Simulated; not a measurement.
# Sn (Im-3m): test of the smearing width in Python

How much does the smearing width move the energy of Sn (Im-3m)? The task is a test of the smearing width, for Sn (Im-3m).

All numbers are computed with an electronic-structure code through its Python package. Level of theory: DFT r2SCAN, plane waves, PAW.

## (1) Starting point

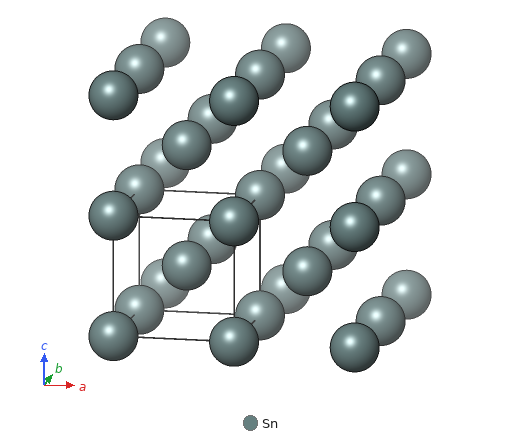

The structure that the script starts from, seen slightly off an axis (tin teal). 2×2×2 cells are drawn. The cell is the conventional one. Atoms on cell faces are repeated.

The script holds or builds the structure itself.

## (2) The script

Contents of run_smear.py:

```python
# -*- coding: utf-8 -*-
"""Smearing width test for Sn."""

from dataclasses import dataclass
import warnings

import dft as az
from ase import Atoms
from tabulate import tabulate


@dataclass(frozen=True)
class Settings:
    functional: str = "r2scan"
    k_spacing: float = 0.29


opts = Settings()

warnings.simplefilter("ignore", az.DeckWarning)

atoms = Atoms(
    ["Sn"],
    scaled_positions=[
        [0.0, 0.0, 0.0],
    ],
    cell=[
        [-1.89465, 1.89465, 1.89465],
        [1.89465, -1.89465, 1.89465],
        [1.89465, 1.89465, -1.89465],
    ],
    pbc=True,
)
sn = az.Crystal.from_ase(atoms)

base = (
    sn.calculation()
    .functional(opts.functional)
    .pseudopotentials("paw")
    .kpoints(spacing=opts.k_spacing)  # the mesh must be finer for metals
)

rows = []
for value in [0.5, 0.3, 0.2, 0.1]:
    summary = base.occupations("gaussian", width=value).run().report
    rows.append((value, summary["free_energy_ev"] / len(summary["lattice"]["sites"]), summary["n_iterations"], summary["n_kpoints"]))

print(tabulate(rows, headers=["width (eV)", "F/atom (eV)", "iterations", "k-points"], floatfmt=".4f", tablefmt="github"))

# differences from the last row
for row in rows[:-1]:
    shift = 1000 * (row[1] - rows[-1][1])
    print(f"{row[0]}: {shift:+.2f} meV/atom" + ("  (within 1 meV)" if abs(shift) < 1 else ""))
```

## (3) The run

Launch:

```
> python run_smear.py
```

The log of the run:

```text
|   width (eV) |   F/atom (eV) |   iterations |   k-points |
|--------------|---------------|--------------|------------|
|       0.5000 |    -6038.4361 |            6 |         35 |
|       0.3000 |    -6038.4150 |            6 |         35 |
|       0.2000 |    -6038.4072 |            6 |         35 |
|       0.1000 |    -6038.4018 |            6 |         35 |
0.5: -34.32 meV/atom
0.3: -13.26 meV/atom
0.2: -5.41 meV/atom
```

It took 5.6 s on 1 thread of Intel Xeon Platinum 8375C at 2.90GHz (Ice Lake), shared host; peak memory 0.4 GiB.

## (4) The runs side by side

The 4 runs, in the order started:

```csv
run,width (eV),energy from run 4 (meV/atom),the same at zero width (meV/atom),SCF cycles,CPU time (s)
1,0.5,-34.32,-4.93,6,1.5
2,0.3,-13.26,-1.96,6,1.1
3,0.2,-5.41,-0.46,6,0.8
4,0.1,0.00,0.00,6,1
```

Energies are free energies F = E - TS of the smeared occupations. 

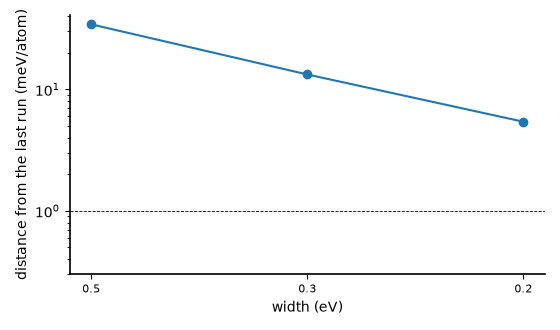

How far each run lies from the last one; the dashed line marks 1 meV/atom.

## (5) Results

| quantity | value |
| --- | --- |
| runs compared | 4 |
| last run but one, from the last | -5.41 meV/atom |
| within 5 meV/atom of the last run from | no earlier run |

In words: Going from 0.1 to 0.5 eV changes F by -34.3 meV an atom. With this scheme F falls roughly as the square of the width; the report's estimate for zero width (energy_sigma0_ev) moves by only -4.9 meV. The free energy holds a sizeable smearing term, which stands for no physical temperature. This isn't the structure that Sn takes at ambient conditions. The narrowest width needs the finest mesh, so the last row is no converged reference. The structure needn't be the phase that is stable at ambient conditions.
